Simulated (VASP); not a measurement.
# Majority and minority states of Ba₂CoWO₆

Ba₂CoWO₆, cubic, space group Fm3̄m (No. 225); a = 8.059 Å. Calculated in VASP with the PBEsol+U functional (7 × 7 × 7 k-points). An effective U acts on Co d (4 eV). Moments: Co 2.7 μB, on a single atom of the cell; whether another order lies lower isn't shown here. The curves are smoothed (Gaussian, σ = 0.1 eV). Projections count the spheres around the atoms.

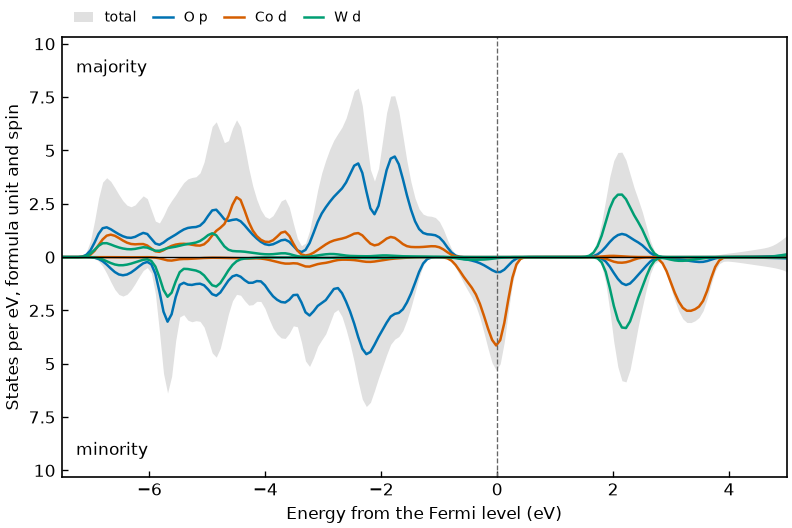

The net spin moment, the surplus of filled majority states, is 3.00 μB per formula unit. Only minority states cross the Fermi level; the other spin has a gap of about 2.6 eV there, so the calculation gives a half-metal. Averaged over filled and empty states, the Co d states of the two spins are centred at −4.0 and 0.7 eV, an exchange splitting of 4.7 eV, to which U adds. A measurement may find a gap here, which a calculation loses easily through its functional, its magnetic order or a cell that keeps atoms alike.

The run has no spin–orbit coupling, which matters for W.

The run (VASP, SCF and DOS, PBEsol+U, spin-polarised, Ba2CoWO6, 10 atoms, k-mesh 7×7×7, cutoff 520 eV) took 79 s on 8 MPI ranks of Intel Xeon Platinum 8259CL at 2.50GHz (Skylake/Cascade Lake), shared host.
